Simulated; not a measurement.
# MgAu (100): surface energy and levels

The task, for MgAu: compute energy, relaxation and work function or band edges of the (100) face.

Method: DFT PBE, scalar-relativistic, plane waves, PAW.

1 further run of the same task is left out (set aside as unsound or not needed).

## 1. The starting structure

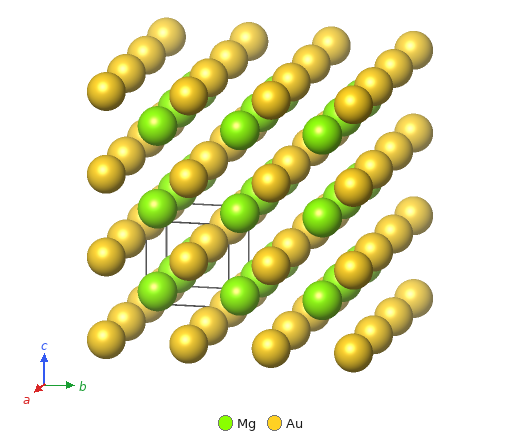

The starting structure, seen slightly off an axis (magnesium green, gold amber). 3×3×3 cells are drawn. Atoms on the faces are drawn again on the opposite ones.

As a file:

```cif
data_structure
_symmetry_space_group_name_H-M 'P 1'
_symmetry_Int_Tables_number 1
_cell_length_a 3.3055
_cell_length_b 3.3055
_cell_length_c 3.3055
_cell_angle_alpha 90.000
_cell_angle_beta 90.000
_cell_angle_gamma 90.000
_cell_volume 36.12
loop_
_atom_site_label
_atom_site_type_symbol
_atom_site_fract_x
_atom_site_fract_y
_atom_site_fract_z
_atom_site_occupancy
Mg1 Mg 0.50000 0.50000 0.50000 1
Au1 Au 0.00000 0.00000 0.00000 1
```

This cell was relaxed beforehand with the same method: volume 18.06 Å³/atom, gap on the mesh none (metal).

## 2. The bulk in the cell of the plane

The input, input.yaml:

```yaml
crystal:
  lattice:
    - [3.3055208639, 0.0, 0.0]
    - [0.0, 3.3055208639, 0.0]
    - [0.0, 0.0, 3.3055208639]
  atoms:
    - { symbol: Mg, position: [0.5, 0.5, 0.5] }
    - { symbol: Au, position: [0.0, 0.0, 0.0] }
basis:
  ecutwfc: 420
kpoints:
  mp_grid: { grid: [11, 11, 11] }
hamiltonian:
  xc: pbe
scf:
  occupations: { method: gaussian, width: 0.1 }
output:
  forces: true
  stress: true
  eigenvalues: true
```

On the command line:

```sh
$ dft run input.yaml --threads 1 --pin off --max-ram 3072MiB --backend cpu --events-out ev --progress --plain --runs-dir out
```

The program printed:

```text
Warning: RAYON_NUM_THREADS=1 ignored (pool sized by the plan → 1); use --threads N
Engine: dft, aarch64-unknown-linux-gnu
Pseudopotentials: kind: paw
Pseudopotential: Mg, paw, valence charge 10, recommended cutoff 420 eV (normal), Mg.paw
Pseudopotential: Au, paw, valence charge 19, recommended cutoff 420 eV (normal), Au.paw
Functional definition: PBE
  parameter kappa = 0.804
  parameter beta = 0.06672455060314922
  exchange = pbe_x(kappa = kappa, mu = beta*pi^2/3)
  correlation = pbe_c(beta = beta)
Crystal: 2 atoms, lattice volume = 36.118 Å³
Basis set: ecut = 420 eV, 739 PW (Γ), exchange–correlation on 48×48×48 points (8 copies of the dense FFT grid, shifted against one another)
Bands: 19, of which v1, the nominal top of the filled ones, is band 15 counted from 1 (14 counted from 0)
Symmetry: 48 space group operations
Space group: Pm-3m (ITA 221), of the structure as read, at distance tolerance 3.3e-5 Å
k-points: 56 of 1331
Non-local potential: Mg, projectors of the file, l = 0: 3, l = 1: 2, l = 2: 1
Non-local potential: Au, projectors of the file, l = 0: 3, l = 1: 2, l = 2: 2, l = 3: 1
PAW form: soft (Blöchl's): semilocal exchange-correlation on the pseudo side does not see the compensation charge
PAW one-centre angular grid: Mg, 110 points (default); XC on 64 Gauss nodes
PAW one-centre angular grid: Au, 590 points (default); XC on 64 Gauss nodes
Initial density: superposition of atomic densities (neutral atoms: chi_scale 0, normalization atom), corrected by the library's trained network
Initial wavefunctions: pseudopotential atomic-orbital guess
Functional: x = pbe(κ = 0.804, μ = 0.2195149727645171), c = pbe(β = 0.06672455060314922)
SCF iter   1: F=—  HF=-15074.347159 eV  |F-HF|=—  |Δ(HF+E_count)|=         —  Δρ=1.05e-3  dr2=5.19e-4  ethr=1.77e-3  ⟨swp⟩=5.0  Hψ=4489  notcnv=0
preconditioner: auto → none  [metal: Δε(μ)=0.047 eV  Ē_g=10.599 eV  σ=0.100 eV  W_gap=0.26  n_scr=6 (ndim 8)  ℏωp=22.3 eV  f_vac=0.000  D(μ)=0.72/eV (n_scr^D=0)  sad-step TF]
SCF iter   2: F=—  HF=-15074.348216 eV  |F-HF|=—  |Δ(HF+E_count)|=   1.06e-3  Δρ=6.53e-4  dr2=2.20e-4  ethr=1.79e-6  ⟨swp⟩=3.0  Hψ=2459  notcnv=0
SCF iter   3: F=—  HF=-15074.348190 eV  |F-HF|=—  |Δ(HF+E_count)|=   2.63e-5  Δρ=1.15e-4  dr2=6.29e-6  ethr=7.58e-7  ⟨swp⟩=2.0  Hψ=1233  notcnv=0
SCF iter   4: F=—  HF=-15074.348140 eV  |F-HF|=—  |Δ(HF+E_count)|=   4.99e-5  Δρ=3.82e-5  dr2=4.62e-7  ethr=2.17e-8  ⟨swp⟩=2.0  Hψ=1582  notcnv=0
SCF iter   5: F=—  HF=-15074.348140 eV  |F-HF|=—  |Δ(HF+E_count)|=   6.88e-8  Δρ=2.49e-5  dr2=2.35e-7  ethr=1.59e-9  ⟨swp⟩=2.1  Hψ=1714  notcnv=0
SCF iter   6: F=-15074.348140 eV  HF=-15074.348140 eV  |F-HF|=1.77e-8  |Δ(HF+E_count)|=   7.13e-8  Δρ=7.82e-6  dr2=2.01e-8  ethr=3.45e-10  ⟨swp⟩=4.3  Hψ=4010  notcnv=0
SCF 1 converged in 6 iterations: F = -15074.348140 eV  dr2 = 2.01e-8
SCF converged after 6 iterations
Free energy (F): -15074.348140 eV
Harris-Foulkes:  -15074.348140 eV  (|F-HF|=1.77e-8)
Internal energy: -15074.344582 eV  (E = F + TS)
E sigma→0 (E₀):  -15074.346361 eV
Entropy (-TS):   -0.003558 eV (-1.779 meV/atom)
Fermi energy:    13.594984 eV
--- Per-component energies (eV) ---
  E_band       = -626.790017
  E_kinetic    = 681.135875
  E_local      = -3534.902839  (includes V_loc(G=0)·N_el)
  E_nonlocal   = 167.106055
  E_hartree    = 1381.298675
  E_xc         = -258.101699
  E_vxc        = -314.066051  (∫ρ·V_xc dr)
  E_paw        = -9998.162208  (= ΣΔE_a)
  E_vpaw       = -388.652275  (= ΣTr[D̂ρ^β])
  E_aug_tail   = 0.001402  (compensation charges beyond the density's cutoff)
  E_ewald      = -3512.719844
  E_smearing   = -0.003558  (= −TS)
  E_closure    = -0.000000  (closes the sum)
  Σ components = -15074.348140   (vs F -15074.348140, Δ=0.00e0)
--- Forces (eV/Å), atoms counted from 1 ---
  atom   1  Mg     0.00000000     0.00000000    -0.00000000
  atom   2  Au     0.00000000     0.00000000     0.00000000
  max |Σ_I F_I| component: 1.89e-29 eV/Å
--- Stress (GPa, compression-positive) ---
        0.043583       0.000000       0.000000
        0.000000       0.043583       0.000000
       -0.000000       0.000000       0.043583
  P = ⅓ Tr σ = 0.0436 GPa (0.436 kbar)
--- Band table (eV; the first three rows and the last of 56) ---
  k-point 0: bands = ["-92.3677", "-62.2240", "-43.7807", "-43.7807", "-43.7807", "-28.9728", "-28.9728", "-28.9728", "4.7822", "8.0378", "8.0378", "9.6734", "9.6734", "9.6734", "18.9188", "18.9188", "18.9188", "22.3393", "22.3393"]
  k-point 1: bands = ["-92.3677", "-62.2240", "-43.7824", "-43.7806", "-43.7806", "-28.9738", "-28.9727", "-28.9727", "4.9109", "8.0579", "8.0968", "9.6157", "9.6157", "9.6798", "17.8310", "19.0935", "19.0935", "22.2377", "22.7723"]
  k-point 2: bands = ["-92.3676", "-62.2239", "-43.7868", "-43.7802", "-43.7802", "-28.9764", "-28.9726", "-28.9726", "5.2832", "8.1124", "8.2670", "9.4668", "9.4668", "9.6971", "15.9802", "19.5871", "19.5871", "21.9660", "23.0731"]
  k-point 55: bands = ["-92.3665", "-62.2223", "-43.7979", "-43.7979", "-43.7979", "-28.9825", "-28.9825", "-28.9825", "7.9326", "7.9696", "7.9696", "10.3149", "10.3149", "14.3033", "15.6772", "15.6772", "16.9275", "18.1977", "19.5939"]
```

Wall time 1.7 s (1 thread of an Arm CPU, shared host); peak memory 0.29 GiB.

Bulk reference and slab share their plane, in-plane mesh and smearing. Its energy with the smearing taken to zero: -7537.1732 eV/atom.

## 3. Cutting the (100) slab

Planes are indexed in the bulk's conventional cell (Pm-3m (No. 221)), a = 3.306 Å, b = 3.306 Å, c = 3.306 Å, α = 90.00°, β = 90.00°, γ = 90.00°.

Cut from the relaxed bulk: a (100) slab, 13.2 Å thick as cut, with 15 Å of vacuum; its outer planes are Mg (top) and Mg (bottom).

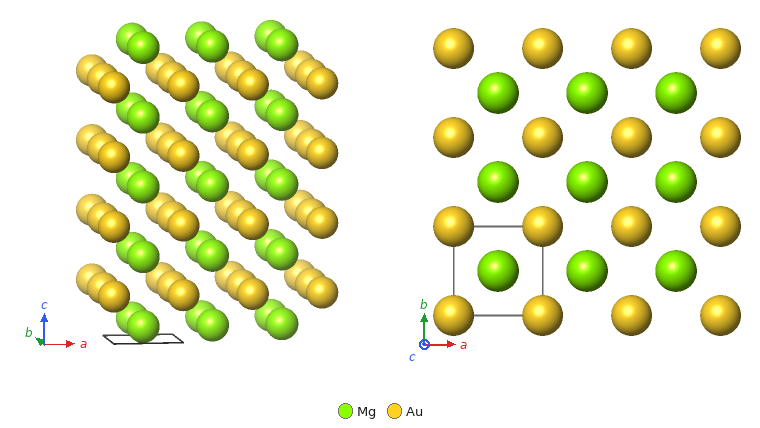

The slab as cut, seen from the side (left, normal up) and from above (right); magnesium green, gold amber. 3×3 surface cells are drawn (two deep in side views), with atoms on the cell's edges repeated; the outline under the slab is one cell, and the vacuum is left out.

## 4. Single point on the unrelaxed (100) slab

A dipole layer in the vacuum cancels the field that periodic copies would set up if the slab's two faces differ.

The input, input.yaml:

```yaml
crystal:
  lattice:
    - [3.3055208639, 0.0, 0.0]
    - [0.0, 3.3055208639, 0.0]
    - [0.0, 0.0, 28.2220834556]
  atoms:
    - { symbol: Mg, position: [0.5, 0.5, 0.2657493382] }
    - { symbol: Au, position: [0.0, 0.0, 0.3243120036] }
    - { symbol: Mg, position: [0.5, 0.5, 0.3828746691] }
    - { symbol: Au, position: [0.0, 0.0, 0.4414373345] }
    - { symbol: Mg, position: [0.5, 0.5, 0.5] }
    - { symbol: Au, position: [0.0, 0.0, 0.5585626655] }
    - { symbol: Mg, position: [0.5, 0.5, 0.6171253309] }
    - { symbol: Au, position: [0.0, 0.0, 0.6756879964] }
    - { symbol: Mg, position: [0.5, 0.5, 0.7342506618] }
basis:
  ecutwfc: 420
kpoints:
  mp_grid: { grid: [11, 11, 1] }
hamiltonian:
  xc: pbe
scf:
  occupations: { method: gaussian, width: 0.1 }
output:
  forces: true
  stress: true
  eigenvalues: true
  write_density: true
  write_potential: true
  elf: true
  volumetric_format: npy
efield:
  axis: 3
  dipole_correction: true
  ramp_width: 0.04
```

On the command line:

```sh
$ dft run input.yaml --threads 1 --pin off --max-ram 3072MiB --backend cpu --events-out ev --progress --plain --runs-dir out
```

The program printed:

```text
Warning: RAYON_NUM_THREADS=1 ignored (pool sized by the plan → 1); use --threads N
[... 9 set-up lines as earlier in the session ...]
Crystal: 9 atoms, lattice volume = 308.368 Å³
Basis set: ecut = 420 eV, 6103 PW (Γ), exchange–correlation on 48×48×384 points (8 copies of the dense FFT grid, shifted against one another)
Bands: 76, of which v1, the nominal top of the filled ones, is band 63 counted from 1 (62 counted from 0)
Symmetry: 8 space group operations
k-points: 21 of 121
[... 8 set-up lines as earlier in the session ...]
SCF iter   1: F=—  HF=-62220.344022 eV  |F-HF|=—  |Δ(HF+E_count)|=         —  Δρ=1.57e-3  dr2=1.50e-1  ethr=1.77e-3  p=-0.000 e·Å  D=-1.93e-14 V/Å  ΔV_dip=0.00 eV  dr2_dipole=5.56e-9  V_vac-E_F(+/−)=3.56/3.56 eV  ⟨swp⟩=10.0  Hψ=7153  notcnv=0  defer=25
efield: sawtooth ramp at fractional position 0.9800 (placed from the atoms, in the widest stretch of the axis that holds none; the zero of the levels goes with the place), width 0.0400; the density the first Hamiltonian is built on has a dipole p = -0.000 e·Å; the dipole correction subtracts the counter field D = -1.93e-14 V/Å, which shifts the + side's vacuum level by +0.00 eV against the − side's; the planar-averaged density in the ramp window peaks in size at 4.5e-5 e/Å³
preconditioner: auto → LDOS  [metal: Δε(μ)=0.092 eV  Ē_g=7.914 eV  σ=0.100 eV  W_gap=0.46  n_scr=72 (ndim 8)  ℏωp=15.5 eV  f_vac=0.422  D(μ)=3.26/eV (n_scr^D=12)  β→1.0]
SCF iter   2: F=—  HF=-62220.338411 eV  |F-HF|=—  |Δ(HF+E_count)|=   5.61e-3  Δρ=1.14e-3  dr2=2.18e-2  ethr=1.19e-4  p=0.000 e·Å  D=1.20e-5 V/Å  ΔV_dip=-0.00 eV  dr2_dipole=4.20e-9  V_vac-E_F(+/−)=3.40/3.40 eV  ⟨swp⟩=2.0  Hψ=2147  notcnv=0  defer=70
SCF iter   3: F=—  HF=-62220.336542 eV  |F-HF|=—  |Δ(HF+E_count)|=   1.87e-3  Δρ=3.87e-4  dr2=1.19e-3  ethr=1.73e-5  p=0.000 e·Å  D=3.82e-6 V/Å  ΔV_dip=-0.00 eV  dr2_dipole=1.72e-10  V_vac-E_F(+/−)=3.44/3.44 eV  ⟨swp⟩=2.0  Hψ=2056  notcnv=0  defer=70
SCF iter   4: F=—  HF=-62220.336367 eV  |F-HF|=—  |Δ(HF+E_count)|=   1.74e-4  Δρ=7.30e-5  dr2=2.40e-5  ethr=9.42e-7  p=0.000 e·Å  D=2.22e-6 V/Å  ΔV_dip=-0.00 eV  dr2_dipole=2.71e-10  V_vac-E_F(+/−)=3.43/3.43 eV  ⟨swp⟩=2.0  Hψ=2020  notcnv=0  defer=70
SCF iter   5: F=—  HF=-62220.336516 eV  |F-HF|=—  |Δ(HF+E_count)|=   1.48e-4  Δρ=2.59e-5  dr2=5.07e-6  ethr=1.90e-8  p=0.000 e·Å  D=6.63e-7 V/Å  ΔV_dip=-0.00 eV  dr2_dipole=2.59e-11  V_vac-E_F(+/−)=3.43/3.43 eV  ⟨swp⟩=3.0  Hψ=2579  notcnv=0  defer=63
SCF iter   6: F=—  HF=-62220.336516 eV  |F-HF|=—  |Δ(HF+E_count)|=   6.30e-7  Δρ=1.15e-5  dr2=5.76e-7  ethr=4.02e-9  p=0.000 e·Å  D=2.48e-7 V/Å  ΔV_dip=-0.00 eV  dr2_dipole=6.46e-14  V_vac-E_F(+/−)=3.42/3.42 eV  ⟨swp⟩=2.0  Hψ=2242  notcnv=0  defer=63
SCF iter   7: F=-62220.336517 eV  HF=-62220.336517 eV  |F-HF|=3.29e-9  |Δ(HF+E_count)|=   8.74e-9  Δρ=2.07e-6  dr2=2.85e-8  ethr=7.94e-11  p=0.000 e·Å  D=8.57e-8 V/Å  ΔV_dip=-0.00 eV  dr2_dipole=2.02e-14  V_vac-E_F(+/−)=3.42/3.42 eV  ⟨swp⟩=21.2  Hψ=13308  notcnv=0
SCF 1 converged in 7 iterations: F = -62220.336517 eV  dr2 = 2.85e-8
WARN: The output density's exchange-correlation potential varies sharply where the density is thin. Do not read a vacuum level from v_tot or v_xc, or from such a field of the output density. On a cell that repeats whose density bears no net charge and no dipole along the vacuum's axis use v_es (v_loc + v_h of the components); under efield.dipole_correction with no amplitude use v_es + v_field, which holds any external_charges[].barrier, or the levels of the report's work_function block, which leave it out; under a non-zero efield.amplitude the vacuum is tilted and has no level; on a cell that repeats and bears such a dipole with no correction it is tilted too, and efield.dipole_correction with no amplitude gives each side of its ramp a level where efield: is served; in a cell that repeats whose density bears a net charge (total_charge, or a fill off its count) it is curved and has none; of a slab under crystal.periodic whose density bears no net charge use v_es, which has a level on each side, short of where the two are joined; of another it falls or rises all the way out and has none; of a slab beside external_charges read slab_vacuum_level instead, which it has where they leave it neutral. The grid or the basis barely resolves most such structure, and the values can differ between equally converged runs; as a rule a tighter scf.convergence.dr2_threshold does not remove it. Where the density itself ripples (under the LDA too) a higher basis.ecutwfc lessens it. The files hold the spikes' plane waves up to the density's cutoff. Files: v_tot_of_output_density and the like, and their columns of v_z.tsv (output.write_potential); v_xc_of_output_density and the like, and their columns of v_comp_z.tsv (output.write_potential_components). Measured: with its Gaussian average of σ = 0.25 Å subtracted twice, the exchange-correlation potential is over 0.1 eV at 1744 of the grid points where the equally averaged density (valence and model cores) is under 1e-3 e/Å³, and 1.11 eV at the most among them, at an averaged density of 3.4e-7 e/Å³. The input density's (outcome.potential() and, of a run that writes arrays, v_tot and v_xc) is over 0.1 eV, so measured, at 17 points of its own thin density, 0.258 eV at the most. See output.write_potential in the manual, Limitations
SCF converged after 7 iterations
Free energy (F): -62220.336517 eV
Harris-Foulkes:  -62220.336517 eV  (|F-HF|=3.29e-9)
Internal energy: -62220.318845 eV  (E = F + TS)
E sigma→0 (E₀):  -62220.327681 eV
Entropy (-TS):   -0.017672 eV (-1.964 meV/atom)
Fermi energy:    5.347489 eV
Dipole field:    D = 0.000000 V/Å  (p = 0.000000 e·Å, saw-weighted, corrected)
Work function:   Φ+ = 3.4234 eV   Φ− = 3.4234 eV
Levels:          The Fermi level and band energies are counted from a zero that moves with the ramp; work functions are not
--- Per-component energies (eV) ---
  E_band       = -3837.852526
  E_kinetic    = 2796.661874
  E_local      = -166325.998755  (includes V_loc(G=0)·N_el)
  E_nonlocal   = 764.297740
  E_hartree    = 80900.853746
  E_xc         = -1058.780848
  E_vxc        = -1290.189068  (∫ρ·V_xc dr)
  E_paw        = -40285.809235  (= ΣΔE_a)
  E_vpaw       = -1584.352627  (= ΣTr[D̂ρ^β])
  E_aug_tail   = 0.005565  (compensation charges beyond the density's cutoff)
  E_efield     = 0.000000  (sawtooth field / dipole correction)
  E_vefield    = 0.000000  (∫n·V_field dr)
  E_ewald      = 60988.451068
  E_smearing   = -0.017672  (= −TS)
  E_closure    = 0.000000  (closes the sum)
  Σ components = -62220.336517   (vs F -62220.336517, Δ=0.00e0)
--- Forces (eV/Å), atoms counted from 1 ---
  atom   1  Mg    -0.00000000     0.00000000     0.36289353
  atom   2  Au     0.00000000     0.00000000    -0.35866140
  atom   3  Mg     0.00000000     0.00000000    -0.00827982
  atom   4  Au     0.00000000     0.00000000     0.01889642
  atom   5  Mg     0.00000000     0.00000000     0.00000001
  atom   6  Au     0.00000000     0.00000000    -0.01889639
  atom   7  Mg    -0.00000000     0.00000000     0.00827977
  atom   8  Au     0.00000000     0.00000000     0.35866117
  atom   9  Mg     0.00000000     0.00000000    -0.36289369
  max |Σ_I F_I| component: 4.10e-7 eV/Å
--- Stress (GPa, compression-positive) ---
       -0.612973       0.000000       0.000000
        0.000000      -0.612973       0.000000
        0.000000       0.000000      -0.649546
  P = ⅓ Tr σ = -0.6252 GPa (-6.252 kbar)
--- Band table (eV; the first three rows and the last of 21) ---
  k-point 0: bands = ["-100.6769", "-100.6769", "-100.6732", "-100.6730", "-71.1043", "-71.1043", "-70.5360", "-70.5211", "-70.5211", "-52.1092", "-52.1069", "-52.0985", "-52.0903", "-52.0867", "-52.0867", "-52.0859", "-52.0859", "-52.0830", "-52.0830", "-52.0830", "-52.0830", "-37.8862", "-37.8862", "-37.8398", "-37.8398", "-37.8398", "-37.8398", "-37.2919", "-37.2850", "-37.2850", "-37.2775", "-37.2762", "-37.2688", "-37.2688", "-37.2688", "-37.2688", "-3.3623", "-2.9010", "-2.2419", "-1.5880", "-0.2427", "-0.1899", "-0.1724", "-0.0904", "-0.0283", "0.0375", "0.3849", "0.7747", "0.7747", "0.8370", "0.9326", "0.9326", "1.1328", "1.1328", "1.1804", "1.3004", "1.3004", "1.3758", "1.3999", "1.4258", "1.4427", "3.3980", "4.5201", "5.7316", "7.0738", "8.4042", "8.5664", "9.5914", "10.1381", "10.7917", "10.7917", "11.3103", "11.3103", "11.7085", "12.1041", "12.1041"]
  k-point 1: bands = ["-100.6768", "-100.6768", "-100.6732", "-100.6730", "-71.1043", "-71.1043", "-70.5360", "-70.5210", "-70.5210", "-52.1091", "-52.1068", "-52.0984", "-52.0902", "-52.0883", "-52.0875", "-52.0865", "-52.0858", "-52.0846", "-52.0846", "-52.0829", "-52.0828", "-37.8861", "-37.8861", "-37.8406", "-37.8406", "-37.8397", "-37.8397", "-37.2918", "-37.2859", "-37.2849", "-37.2774", "-37.2761", "-37.2698", "-37.2698", "-37.2688", "-37.2688", "-3.2334", "-2.7720", "-2.1141", "-1.4619", "-0.2012", "-0.1518", "-0.1257", "-0.0416", "0.0243", "0.0697", "0.3521", "0.5230", "0.6166", "0.7828", "0.9403", "1.0621", "1.1296", "1.1398", "1.2596", "1.3063", "1.3185", "1.3439", "1.3701", "1.3876", "1.5690", "3.4703", "4.6264", "5.8581", "7.2092", "8.5253", "8.6807", "9.6795", "9.7219", "10.1328", "10.2469", "10.8093", "10.9674", "11.4887", "11.6276", "11.8343"]
  k-point 2: bands = ["-100.6768", "-100.6768", "-100.6731", "-100.6729", "-71.1042", "-71.1042", "-70.5359", "-70.5209", "-70.5209", "-52.1087", "-52.1065", "-52.0980", "-52.0928", "-52.0920", "-52.0899", "-52.0891", "-52.0891", "-52.0862", "-52.0854", "-52.0825", "-52.0825", "-37.8859", "-37.8859", "-37.8429", "-37.8429", "-37.8395", "-37.8395", "-37.2915", "-37.2884", "-37.2848", "-37.2771", "-37.2759", "-37.2722", "-37.2722", "-37.2686", "-37.2686", "-2.8609", "-2.4013", "-1.7542", "-1.1223", "-0.1357", "-0.0335", "-0.0138", "0.0072", "0.1445", "0.1583", "0.2013", "0.4145", "0.5102", "0.8046", "0.9577", "0.9608", "1.0642", "1.1535", "1.1747", "1.1963", "1.2269", "1.2447", "1.3257", "1.4257", "2.1549", "3.6954", "4.9335", "6.2079", "7.5720", "7.8201", "8.2350", "8.8605", "8.8774", "9.0922", "9.7634", "10.1647", "10.5650", "11.3024", "11.4642", "11.7501"]
  k-point 20: bands = ["-100.6761", "-100.6761", "-100.6725", "-100.6723", "-71.1032", "-71.1032", "-70.5349", "-70.5199", "-70.5199", "-52.1059", "-52.1056", "-52.1056", "-52.1047", "-52.1047", "-52.1037", "-52.1018", "-52.1018", "-52.1018", "-52.1018", "-52.0953", "-52.0872", "-37.8844", "-37.8844", "-37.8494", "-37.8494", "-37.8494", "-37.8494", "-37.2953", "-37.2953", "-37.2898", "-37.2791", "-37.2791", "-37.2791", "-37.2791", "-37.2755", "-37.2743", "-0.7601", "-0.6502", "-0.5109", "-0.3890", "-0.2869", "-0.2662", "-0.0362", "-0.0161", "0.0287", "0.3282", "0.3361", "0.5622", "0.6796", "0.6868", "1.2790", "1.8512", "1.9347", "1.9682", "1.9943", "2.0060", "3.4840", "3.8858", "4.4535", "4.4994", "5.0210", "5.3902", "5.4747", "5.8771", "5.9078", "6.4712", "6.8626", "7.4177", "7.4514", "8.3478", "8.5147", "9.0701", "9.2326", "9.4443", "9.4668", "9.5882"]
```

It took 59 s on 1 thread of an Arm CPU, shared host; peak memory 0.64 GiB.

This gives work function 3.42 eV.

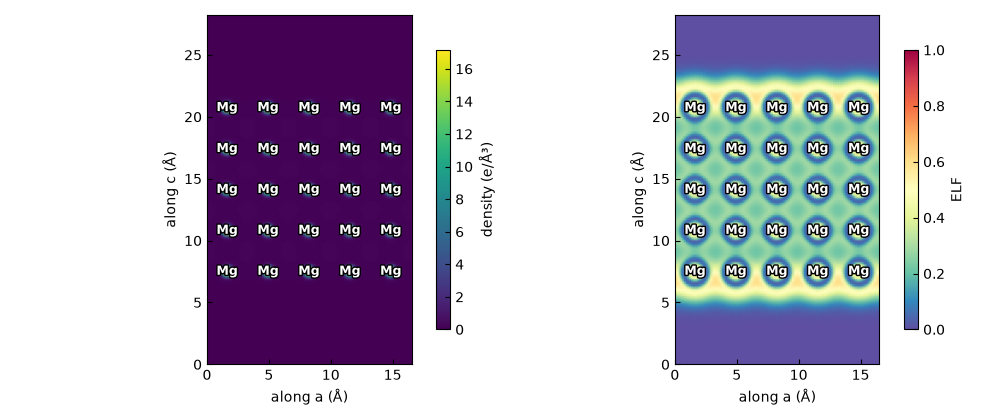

Density (left) and ELF (right) in a lattice plane of the grid's cell (edges 3.31 and 28.22 Å, at 0.500 of the third edge), which holds Mg. Only atoms in the plane are labelled; the density scale stops at 17.16 e/Å³. Both are smooth fields of the valence electrons: close to the nuclei they are not physical.

Maxima of ELF outside the ion cores: 0.60 between the atoms, 1.8 Å from Mg.

(Continued in part 2 of 2.)
